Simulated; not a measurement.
# BeAu: electrical resistivity against temperature

BeAu, cubic, space group P2₁3 (No. 198), with a = 4.660 Å. Computed with PBEsol: phonons by linear response on 3 × 3 × 3 wavevectors and couplings interpolated to a 12 × 12 × 12 mesh, at the computed lattice constants.

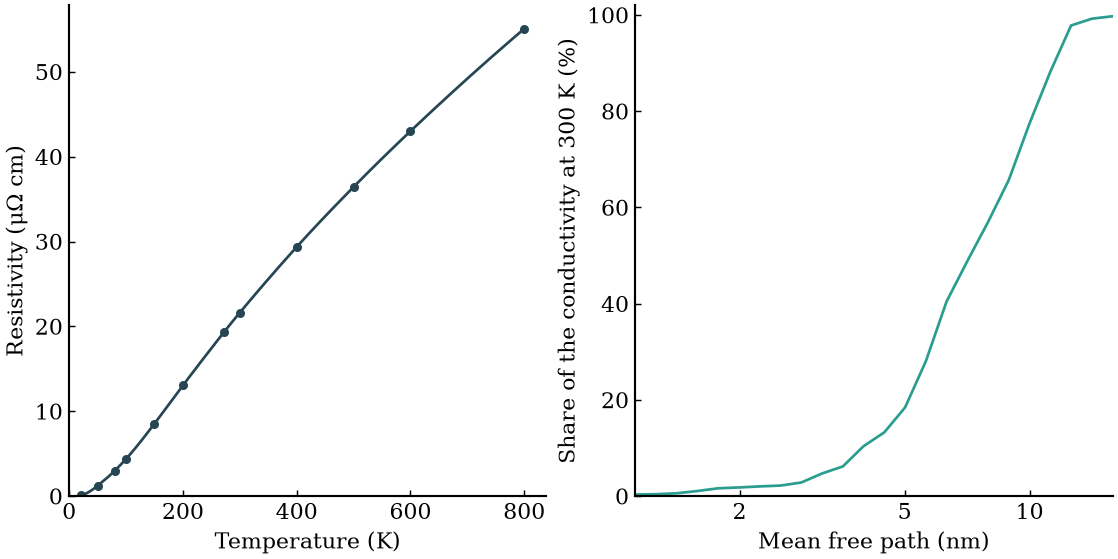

At 300 K scattering by phonons gives 21.6 μΩ cm. Above room temperature the resistivity rises as T to the power 0.95, almost in proportion to T. At 300 K electrons with mean free paths under 7.2 nm carry half of the current; wires thinner than that conduct clearly worse than the bulk. Between the two finest meshes of electron states the value at 300 K still changes by 8 %. Impurities, defects and surfaces, which add to the resistivity of a real sample, are left out.

Spin–orbit coupling is left out; with Au in the crystal it can change these values noticeably.

Cost of the run (DFPT phonons and electron-phonon coupling, PBEsol, BeAu, 8 atoms, k-mesh 9×9×9, cutoff 420 eV, q-mesh 3×3×3, dense mesh 12×12×12): 1.9 min of wall time on 1 × NVIDIA GB200 with 16 threads of Arm Neoverse V2, shared host.
